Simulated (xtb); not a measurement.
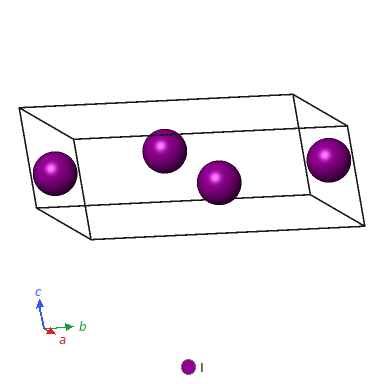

System: I, space group C2/m (No. 12). The picture shows the conventional cell.

Structure:
```
I
1.0
     2.53835   -3.70662    0.00000
     2.53835    3.70662    0.00000
    -1.62087    0.00000    2.38110
I
1
Direct
  0.50000 0.50000 0.50000
```

How it was computed, with xtb 6.7.1: interatomic potential or force field; energies at scaled volumes of the given cell, shape and fractions fixed, counted from the fit's minimum, third-order Birch-Murnaghan fit.

```json
{"setting": "method", "value": "GFN-FF"}
{"setting": "potentials", "value": "GFN FF"}
```

What does the calculation give for the energy against volume? The volume takes the values 42.12, 43.01, 43.91, 44.81, 45.70, 46.60, 47.49 Å³/atom.

A third-order Birch–Murnaghan fit gives V0 = 42.59 Å³/atom, B0 = 19.3 GPa and B′ = 6.5. The energy is 0.32 meV/atom at volume 42.12 Å³/atom and 25.86 meV/atom at 47.49 Å³/atom; the lowest computed point is at volume 43.01 Å³/atom (0.26 meV/atom), in a single well.

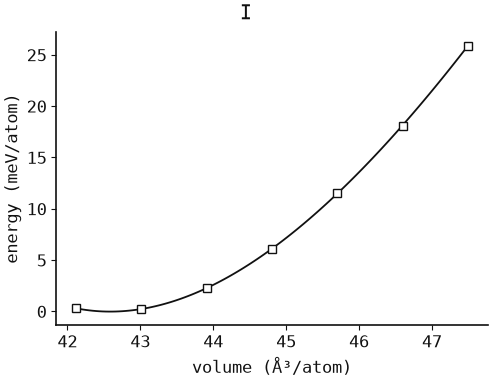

Caveats: periodic GFN-FF energy per atom depends on the supercell; shape and atomic fractions are frozen while scaling, which makes layered, chain and framework solids too stiff.

Time and hardware: the xtb run behind this took 0.35 s (wall time) on one thread of Arm Neoverse N1. The command was `xtb POSCAR --gfnff --grad`. The host was shared, so the time is rough.
